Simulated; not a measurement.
# The self-interstitial Al_i (6-fold void) in AlN (F-43m) at charge +2, part 2 of 2

One charge state (+2) of a self-interstitial in AlN (F-43m), run in a cell of 54 host atoms with 1 Al put in.

Plane-wave PAW DFT, r2SCAN and PBEsol; relaxation and single points of a defect supercell at fixed charge in a uniform background.

So far: The starting structure; Relaxing the atoms, r2SCAN.

**2. Relaxing the atoms, r2SCAN (continued)**

Level of this step: plane-wave PAW DFT, r2SCAN; relaxation of all atoms of a defect supercell at fixed charge in a uniform background; PAW set soft_1.

Relaxation path:

```csv
step,energy less that of the first step (eV),largest force component (eV/Å)
1,0.0000,17.4277
2,-8.9293,7.7176
3,-12.2821,1.3208
4,-12.9569,1.4913
5,-13.3740,1.3542
6,-13.9247,0.8673
7,-14.2296,0.3733
8,-13.6035,1.4192
9,-14.2876,0.0946
10,-14.2910,0.0601
11,-14.2918,0.0099
```

Relaxation step 8 was tried and not accepted.

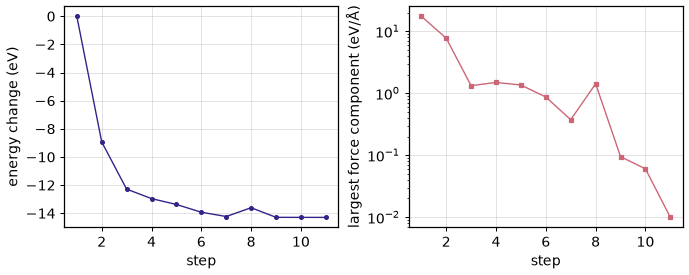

Energy and largest force along the relaxation.

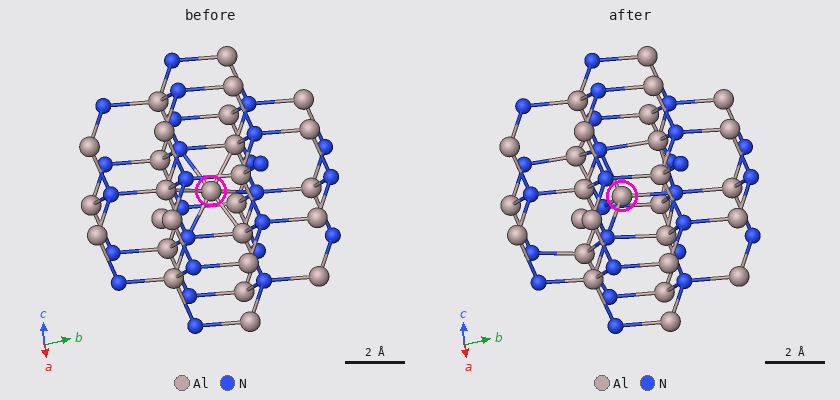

Before and after: the atoms that start within 5 Å of the centre. Al55, which moves most, is ringed if it is among them.

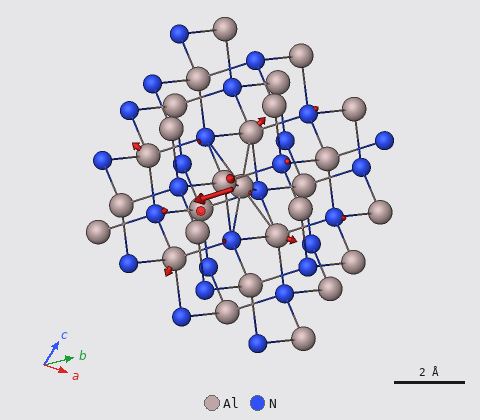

Displacements in the relaxation from the typed sites near the centre, exaggerated, the mean shift taken out; the longest in the cell stands for 0.86 Å.

The atoms that moved most (Å, from the sites as typed, ahead of the random displacement, the mean shift of all atoms taken out):

```csv
atom,dx,dy,dz,length
Al55,-0.498,-0.498,-0.498,0.862
Al3,0.044,0.205,0.043,0.214
Al45,0.205,0.043,0.044,0.214
Al7,0.044,0.044,0.205,0.214
Al43,0.019,-0.207,0.019,0.208
Al39,0.019,0.019,-0.207,0.208
Al1,-0.207,0.019,0.019,0.208
N38,0.074,0.074,0.074,0.129
```

The largest force component ends at 0.0099 eV/Å, within the tolerance of 0.02 eV/Å. The energy fell by 14.29 eV, counted from the randomly displaced start.

Neighbours of Al55 at the end:

```csv
atom,distance (Å)
N2,1.837
N40,1.837
N44,1.837
N38,1.847
Al7,2.341
Al45,2.341
Al3,2.341
Al39,2.440
Al43,2.440
Al1,2.440
```

**3. Single point on the relaxed structure**

The relaxed structure is kept and the sampling changed to a 2×2×2 shifted mesh. This run also reports how far each state near the gap is spread, and the spin density at the nuclei.

The sampling is now a 2×2×2 shifted mesh.

Input file qp2_M1.point/input.yaml:

```yaml
crystal:
  checkpoint: "../qp2_M1.relax.run"
  host: checkpoint
total_charge: 2
basis:
  ecutwfc: 500
  xc_grid: 2
hamiltonian:
  xc: r2scan
  pseudopotentials: { kind: paw, paw: { folder: soft_1 } }
kpoints:
  mp_grid: { grid: [2, 2, 2], shift: [0.5, 0.5, 0.5] }
magnetization:
  spin_polarized: true
  initial_magnetization: 1
  spin_locking: { lock_magnetization: hard }
scf:
  occupations: { method: fermi_dirac, width: 0.01 }
  max_iter: 100
output:
  forces: true
  eigenvalues: true
  charged_corrections:
    epsilon: 4.64
    static_epsilon: 8.51
    defect_position: [0.875, 0.208333, 0.208333]
  eigenstates: { localisation: true }
  populations: true
  efg: {}
  band_densities: [{ bands: [v1, v1] }, { bands: [c1, c1] }]
  write_density: true
  write_potential: true
  volumetric_format: npy
checkpoint:
  read: "../qp2_M1.relax.run"
  write: "../qp2_M1.point.run"
  compress: false
  write_wavefunctions: false
  write_every: 100000
```

Run with:

```bash
> dft run input.yaml --threads 4 --pin off --max-ram 7536MiB --backend cpu --events-out ev --progress --plain --runs-dir out
```

Numbers of over 12 decimals in the logs are rounded to 6 here.

What it wrote:

```text
[...]
Warning: at least one further symmetry operation maps every atom of the structure, as the run holds it, onto an atom to within 2.14e-5 (fractional), and is not used: no operation is sought that the atoms, as the run holds them, miss by more than 2.00e-5, [...]
[...]
crystal.checkpoint: the structure is that of <dir>, a `relax` run, at its step 11: its result, under r2scan at a charge of 2 e; 55 atoms read, 0 with a starting moment; crystal.structure_sha256 for this input is
[...]
Crystal: 55 atoms, lattice volume = 563.102 Å³
Basis set: ecut = 500 eV, 14331 PW (Γ), exchange–correlation on 144×144×144 points (8 copies of the dense FFT grid, shifted against one another)
Bands: 164, of which v1, the nominal top of the filled ones, is band 109 counted from 1 (108 counted from 0)
Symmetry: 1 space group operations
[...]
k-points: 4 of 8 (time reversal used)
[...]
Stability of the state it starts from, as read at its close in the collinear treatment: not read, because the mixer in use, unlike msr1, does not test its closes by its own steps (another_mixer); its run was given moments
Starting moments: Σ|m| = 1 μB on 55 of 55 sites; this step starts from the density that it was given
[...]
SCF iter  12: F=-25621.422979 eV  HF=-25621.422979 eV  |F-HF|=2.69e-10  |Δ(HF+E_count)|=   5.57e-9  Δρ=4.51e-7 (↑4.51e-7 ↓4.08e-7)  dr2=2.79e-9  dr2_τ=3.47e-11  dr2_m=1.60e-10  M=1.000 μB ∫|m|=1.081 μB  ethr=9.66e-12  ⟨swp⟩=6.0  Hψ=5162  notcnv=0
SCF 1 converged in 12 iterations: F = -25621.422979 eV  dr2 = 2.79e-9
[...]
this state was not tested for a lower state beside it, because the mixer in use, unlike msr1, does not test its closes by its own steps (another_mixer; see scf.mixing.algorithm and scf.lower_state_search)
SCF converged after 12 iterations
Magnetization: 1.0000 μB (109.0000 up, 108.0000 down)
Absolute magnetization: 1.0808 μB (∫|ρ↑−ρ↓|, with the PAW one-centre terms)
[...]
Per-site moments (μB) at R_I (Å): [(0.00318392, 0.746878), (0.020237, 0.757707), (0.0046484, 0.746333), [... 52 left out ...]
Free energy (F): -25621.422979 eV
[...]
Internal energy: -25621.422979 eV  (E = F + TS)
E sigma→0 (E₀):  -25621.422979 eV
Fermi energy:    10.950092 (↑ 11.146395, ↓ 9.017061) eV
[...]
--- Forces (eV/Å), atoms counted from 1 ---
  atom   1  Al    -0.02900718    -0.06763947    -0.06818480
  atom   2  N      0.37926310     0.03229597     0.03299133
  atom   3  Al    -0.21306720     0.43005442    -0.21139807
  [... 3 atoms left out ...]
  atom   7  Al    -0.21278740    -0.21193734     0.43174183
  [... 1 atom left out ...]
  atom   9  Al     0.24885681     0.24924587     0.25037963
  [... 28 atoms left out ...]
  atom  38  N     -0.06449503    -0.06473068    -0.06411935
  [... 1 atom left out ...]
  atom  40  N      0.03270732     0.03241123     0.37795403
  [... 3 atoms left out ...]
  atom  44  N      0.03213026     0.37870390     0.03263324
  atom  45  Al     0.43048842    -0.21158891    -0.21187662
  atom  46  N     -0.32984755    -0.00971213    -0.00931869
  [... 8 atoms left out ...]
  atom  55  Al    -0.36441864    -0.36387010    -0.36446985
  max |Σ_I F_I| component: 2.73e-2 eV/Å
--- PAW observables at the nuclei: V_zz in 10²¹ V/m², potentials from the cell's mean, atoms counted from 1 ---
  [... 2 lines on atoms farther from the defect left out ...]
  atom   2  N  V_zz =    +0.618577   η = 0.9064   by run symmetry: allowed
            electrostatic potential = -515.640140 V   contact ρ = 1411.788396 e/Å³   contact ρ_s (e/Å³): all electrons +0.557486, valence +0.558395
  atom   3  Al V_zz =    +4.404704   η = 0.9879   by run symmetry: allowed
[...]
atom   7  Al V_zz =    +4.404567   η = 0.9876   by run symmetry: allowed
[...]
atom   9  Al V_zz =    +0.366989   η = 0.0037   by run symmetry: allowed
[...]
atom  38  N  V_zz =    +0.748609   η = 0.0007   by run symmetry: allowed
[...]
atom  40  N  V_zz =    +0.618552   η = 0.9061   by run symmetry: allowed
[...]
atom  44  N  V_zz =    +0.618702   η = 0.9058   by run symmetry: allowed
[...]
atom  45  Al V_zz =    +4.404494   η = 0.9878   by run symmetry: allowed
[...]
atom  46  N  V_zz =    -0.428106   η = 0.2443   by run symmetry: allowed
[...]
atom  55  Al V_zz =    -0.699714   η = 0.0012   by run symmetry: allowed
[...]
--- Charged-cell corrections in eV (Makov–Payne, q = +2.000 e, ε = 4.640 of the electrons, 8.510 with the ions) ---
[...]
E_corr1          = +2.170906  (monopole, q²α_M/2εL)
  F Makov-Payne    = n/a  (the rows are of the electrons' constant alone; dft place-levels tells what screens the charge)
[...]
--- Band table (eV; the first three rows and the last of 8) ---
[...]
[... further k-points left out ...]
--- Löwdin populations: 55 sites ---
  site symbol       q [e]    m [muB]
     0     Al      1.8517     0.0263
     1      N      5.9767     0.0301
     2     Al      1.8735     0.0505
  [... 3 atoms left out ...]
     6     Al      1.8735     0.0506
  [... 1 atom left out ...]
     8     Al      1.8629     0.0464
  [... 28 atoms left out ...]
    37      N      5.9894     0.0101
  [... 1 atom left out ...]
    39      N      5.9767     0.0301
  [... 3 atoms left out ...]
    43      N      5.9767     0.0301
    44     Al      1.8735     0.0505
    45      N      6.0456     0.0149
  [... 8 atoms left out ...]
    54     Al      2.0646     0.1367
  spilling = 0.008687 (of n_electrons = 217.000000)
--- Band densities, each state counted as filled ---
  window                                       electrons  max residual (eV)  cut levels
  bands: [v1, v1]                    1.000000 + 1.000000             4.3e-4           1
  bands: [c1, c1]                    1.000000 + 1.000000             4.4e-4           2
```

Run time: 2.3 min. Hardware: 4 threads of Arm Neoverse V1, shared host; peak memory 2.9 GiB.

The column dr2 measures how far the density is from self-consistency, as an energy; F and HF (Harris–Foulkes) agree once it is small.

Under r2SCAN at a 2×2×2 shifted mesh the largest force component on this structure is 0.43 eV/Å, so it isn't at rest in these settings.

From eigenstates.tsv, first k-point; energies on the run's zero. The participation number counts the atoms that a state is spread over, of 55; bands count from 0.

```csv
spin,band,energy (eV),occupation,participation,largest share on,share
down,102,6.568,1.00,15.7,N36,0.17
down,103,6.605,1.00,25.1,N18,0.06
down,104,6.651,1.00,28.8,N36,0.08
down,105,6.651,1.00,28.8,N36,0.08
down,106,6.920,1.00,20.2,N34,0.12
down,107,6.920,1.00,20.2,N18,0.11
down,108,11.820,0.00,46.5,Al55,0.04
down,109,11.820,0.00,46.5,Al55,0.04
down,110,11.822,0.00,36.2,Al55,0.07
down,111,12.040,0.00,49.7,N38,0.04
down,112,12.628,0.00,44.3,Al45,0.04
up,103,6.602,1.00,25.0,N18,0.06
up,104,6.646,1.00,28.9,N36,0.08
up,105,6.646,1.00,28.9,N36,0.08
up,106,6.915,1.00,20.0,N34,0.12
up,107,6.915,1.00,20.0,N18,0.11
up,108,10.793,1.00,18.3,Al55,0.13
up,109,11.740,0.00,46.7,Al55,0.04
up,110,11.740,0.00,46.7,Al55,0.04
up,111,11.986,0.00,47.3,N38,0.05
up,112,12.478,0.00,48.6,Al37,0.04
up,113,12.531,0.00,43.9,Al41,0.04
```

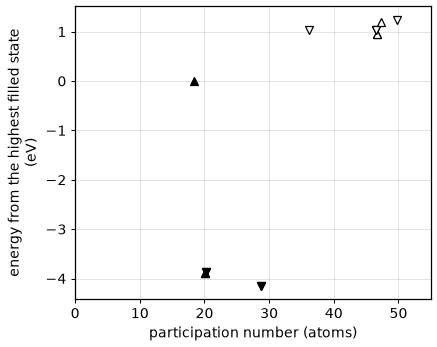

States next to the filling edge at the first k-point: energy against spread. Filled marks are occupied, open marks empty; triangles up and down are the spins.

Under r2SCAN at the first k-point of a 2×2×2 shifted mesh, the highest filled state is spin up, spread over 18 of 55 atoms, and the lowest empty one, 0.95 eV above it, is spin up, spread over 47 of 55 atoms.

Valence electrons by atom (Löwdin), nearest atoms first, with the excess over far atoms of the same element, which can also hold differences between inequivalent host sites (the log counts sites from 0):

```csv
atom,distance from the centre (Å),electrons,excess
Al55,0.86,2.065,0.198
N40,1.81,5.977,-0.058
N44,1.81,5.977,-0.058
N2,1.81,5.977,-0.058
Al45,1.97,1.873,0.007
Al3,1.98,1.873,0.007
Al7,1.98,1.873,0.007
N38,2.71,5.989,-0.045
```

The atoms' spheres hold 0.17 of the 1 μB, none over 0.03 μB.

Contact couplings A = (2/3) μ0 ge μB gN μN ρs / (2S h), for each element's most abundant magnetic isotope:

```csv
atom,isotope,distance from the centre (Å),contact spin density (e/Å³),A (MHz)
Al55,27Al,0.86,0.259,44.7
N2,14N,1.81,0.557,26.7
N44,14N,1.81,0.557,26.7
N40,14N,1.81,0.557,26.7
Al43,27Al,3.03,0.0790,13.6
Al39,27Al,3.03,0.0790,13.6
Al1,27Al,3.03,0.0790,13.6
Al19,27Al,3.62,0.0595,10.3
Al49,27Al,3.61,0.0595,10.3
Al41,27Al,3.61,0.0595,10.3
```

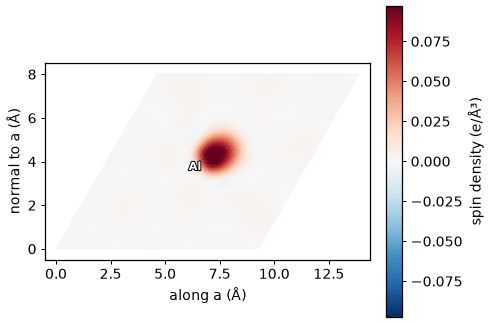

Spin density in the ac plane at fractional y = 0.208, through the centre, with atoms of Al within 0.45 Å of it.

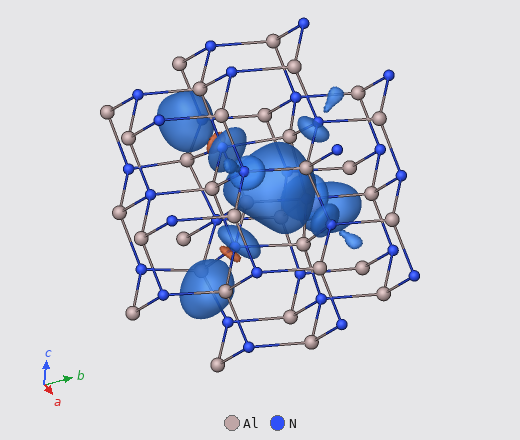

Surfaces of spin density = ±0.0079 e/Å³, which hold about 50 % of the integral of its size. The two colours are the two signs. Atoms within 5.5 Å of the centre are drawn.

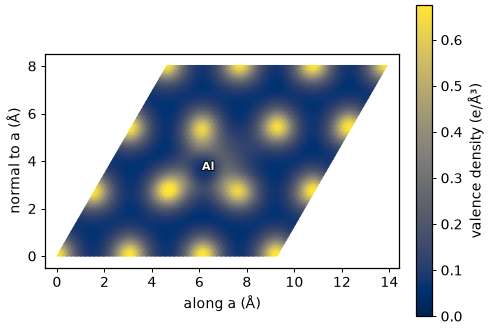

Valence density in the ac plane at fractional y = 0.208, through the centre, with atoms of Al within 0.45 Å of it. It is the smooth field of the valence electrons, not physical close to the nuclei.

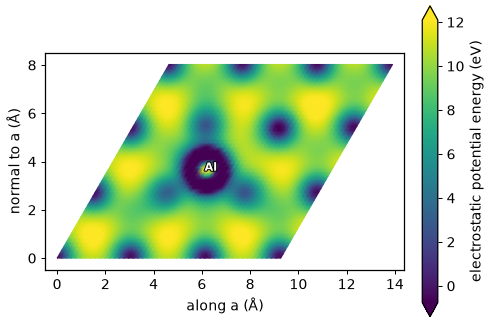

Electrostatic potential energy in the ac plane at fractional y = 0.208, through the centre, with atoms of Al within 0.45 Å of it. With pseudopotentials it is smooth inside the atoms' cores, unlike the true potential.

**4. Single point, PBEsol**

PBEsol on the same structure is run to see how far the result rests on the functional, though not on the errors that semilocal functionals share.

Input file qp2_M1.pbesol/input.yaml:

```yaml
crystal:
  checkpoint: "../qp2_M1.relax.run"
  host: checkpoint
total_charge: 2
basis:
  ecutwfc: 420
  xc_grid: 2
hamiltonian:
  xc: pbesol
  pseudopotentials: { kind: paw, paw: { folder: soft_1 }, xc_functional: pbe }
kpoints:
  mp_grid: { grid: [2, 2, 2], shift: [0.5, 0.5, 0.5] }
magnetization:
  spin_polarized: true
  initial_magnetization: 1
  spin_locking: { lock_magnetization: hard }
scf:
  occupations: { method: fermi_dirac, width: 0.01 }
  max_iter: 100
output:
  forces: true
  eigenvalues: true
  charged_corrections:
    epsilon: 4.64
    static_epsilon: 8.51
    defect_position: [0.875, 0.208333, 0.208333]
checkpoint:
  write: "../qp2_M1.pbesol.run"
  compress: false
  write_wavefunctions: false
  write_every: 100000
```

What it wrote:

```text
[...]
Crystal: 55 atoms, lattice volume = 563.102 Å³
Basis set: ecut = 420 eV, 10969 PW (Γ), exchange–correlation on 128×128×128 points (8 copies of the dense FFT grid, shifted against one another)
Bands: 164, of which v1, the nominal top of the filled ones, is band 109 counted from 1 (108 counted from 0)
Symmetry: 1 space group operations
[...]
k-points: 4 of 8 (time reversal used)
[...]
Starting moments: Σ|m| = 1 μB on 55 of 55 sites
[...]
SCF iter   1: F=—  HF=-25040.489868 eV  |F-HF|=—  |Δ(HF+E_count)|=         —  Δρ=7.09e-2 (↑7.00e-2 ↓7.09e-2)  dr2=1.37e2  dr2_m=4.50e-2  M=1.000 μB ∫|m|=1.000 μB  β_m=0.30  ethr=3.10e-3  ⟨swp⟩=5.2  Hψ=5314  notcnv=0  defer=230
[...]
--- Forces (eV/Å), atoms counted from 1 ---
  atom   1  Al    -0.09823750    -0.17044730    -0.17097403
  atom   2  N      0.83528982     0.10319849     0.10380179
  atom   3  Al    -0.44714310     0.77539680    -0.44576269
  [... 3 atoms left out ...]
  atom   7  Al    -0.44694151    -0.44622230     0.77702185
  [... 1 atom left out ...]
  atom   9  Al     0.46569221     0.46636701     0.46778402
  [... 28 atoms left out ...]
  atom  38  N     -0.09191209    -0.09214328    -0.09155548
  [... 1 atom left out ...]
  atom  40  N      0.10316435     0.10284669     0.83442401
  [... 3 atoms left out ...]
  atom  44  N      0.10284328     0.83494166     0.10331103
  atom  45  Al     0.77584386    -0.44587477    -0.44620517
  atom  46  N     -0.56854260     0.05535307     0.05550285
  [... 8 atoms left out ...]
  atom  55  Al    -0.71451073    -0.71381632    -0.71418100
  max |Σ_I F_I| component: 1.14e-5 eV/Å
[...]
E_corr1          = +2.170906  (monopole, q²α_M/2εL)
[...]
--- Band table (eV; the first three rows and the last of 8) ---
[...]
[... further k-points left out ...]
[key lines of the parts left out:]
SCF converged after 11 iterations
Magnetization: 1.0000 μB (109.0000 up, 108.0000 down)
Free energy (F): -24997.825226 eV
Fermi energy:    10.582873 (↑ 10.865779, ↓ 8.812165) eV
```

Wall time 61 s (4 threads); peak memory 2.1 GiB.

Under PBEsol at a 2×2×2 shifted mesh the largest force component on this structure is 0.84 eV/Å, so it isn't at rest in these settings.

The atoms' spheres hold 0.12 of the 1 μB, none over 0.02 μB.

From the caveats of place-levels on the r2SCAN run of this state at a 2×2×2 shifted mesh, each cut to its opening words:

- charge +2 (1 μB): how wide its charge is, is not read beside other atoms or cores, and a band state would take no correction
- charge +2 (1 μB): its alignment with the host at atomic sites is doubtful: the mean over the far sites moves by -0.0744 eV from their farther parts to their nearer, more than [...]
- charge +2 (1 μB): the host's ions (past the first shell or, of a walk that freed a part, those that it held) aren't shown at rest: they stand up to 0.213 Å off their sites, 1.62 [...]
- charge +2 (1 μB): flagged: stability check not made

**5. Results**

| Property | Result |
| --- | --- |
| charge | +2 |
| total moment | 1.00 μB, locked in the input |
| energy gained in the first finished relaxation of this state as set up | 14.29 eV, from the start as set up |
| largest displacement from the places given at the start (r2SCAN) | 0.86 Å |
| neighbours of Al55 (r2SCAN) | N 1.84, N 1.84, N 1.84, N 1.85, Al 2.34, Al 2.34, Al 2.34 Å |
| highest filled state at the first k-point | spin up, spread over 18 of 55 atoms |
| lowest empty state at the first k-point | 0.95 eV above it, spin up, spread over 47 of 55 atoms |

At charge +2 the cell relaxes by 14.29 eV from its start (a figure that depends in part on that start) in its first finished relaxation; after the last one (r2SCAN) atoms stand up to 0.86 Å from the places given at the start; at the first k-point the highest filled state is spread over 18 of 55 atoms and the lowest empty one lies 0.95 eV above it. place-levels (r2SCAN) holds charge +2 at 1 μB, and puts (+3/+2) at 3.06 eV and (+2/+1) at 3.65 eV above the valence top, with a gap of 3.92 eV. The energy fell by 14.292 eV from the randomly displaced start; against the sites as typed, Al55 ends farthest off, by 0.86 Å, once the mean shift is taken out. Al55 ends 0.86 Å from where it was put, so the defect's name tells the start alone. Under r2SCAN at a 2×2×2 shifted mesh the largest force component on this structure is 0.43 eV/Å, so it isn't at rest in these settings. Against a neutral run at the same places, place-levels reads the difference in charge as wide (2.36 Å where it is widest against the cell, wide from 1.31 Å); the carrier so read can be that of either run. Under r2SCAN the spin or a carrier reads as spread out; as far as it is, those hyperfine couplings shrink as the cell grows and aren't those of a centre alone. Limits: r2SCAN makes the gap too small and tends to spread out bound carriers; force components of up to 0.43 eV/Å remain in a run at the final settings.

[Logs are printed without paths, hosts, clocks, repeated set-up lines and the standing remarks that a program may print on its own settings, such as how far it seeks lower states.]

[Hosts, paths, dates, database ids (printed as entryN), source tags and the programs' standing remarks are cut or masked in the printed files.]

[A defect's name tells the site on which it was built; relaxed atoms can leave that site.]

[For some hosts the program warned that the k-mesh of the response run may be too coarse for force constants and the static dielectric constant; such warnings are not shown here.]
